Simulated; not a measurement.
# LaN: band gap under pressure

LaN, hexagonal, space group P6₃mc (No. 186), with a = 4.101 Å and c = 5.720 Å. The cell was relaxed at a row of set volumes; bands by the unnamed code with LDA.

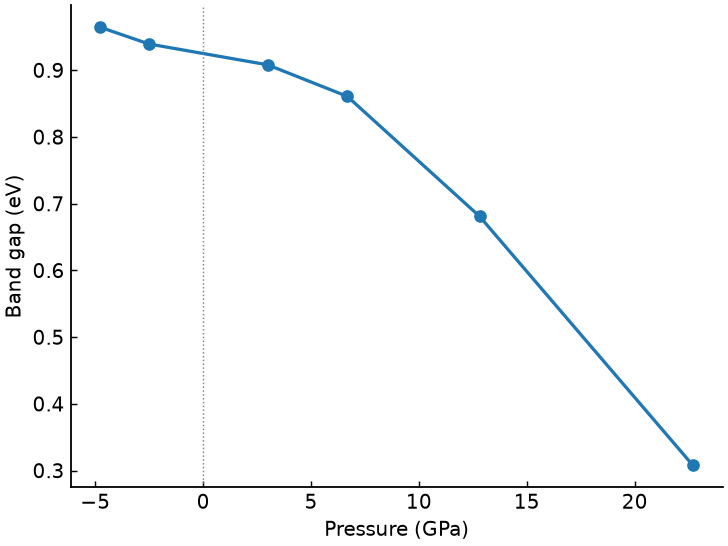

Near zero pressure the gap narrows by about 6 meV/GPa. At 22.7 GPa it has come to 0.31 eV. Negative pressure stands for a crystal that is stretched. The gap itself is probably too small, as LDA gaps mostly are. This is not the usual form of LaN, which has the space group Fm3̄m.

Unless a measurement is named, the values are calculated.

Wall times in the study that this comes from, which may hold more runs than are used here (unnamed code, LDA, LaN, 4 atoms, cutoff 420 eV), all on 4 threads of Arm Neoverse V2, shared host:

| run | k-mesh | dense mesh | runs | wall time |
| --- | --- | --- | --- | --- |
| SCF | 6×6×4 | – | 1 | 0.92 s |
| cell relaxation | 9×9×6 | – | 8 | 4 to 19 s each |
| SCF, dense-mesh levels and bands, from a saved state | 9×9×6 | 12×12×8 | 6 | 5.1 to 6 s each |
| SCF and states at listed k-points, from a saved state | 9×9×6 | – | 17 | 2.1 to 9.9 s each |
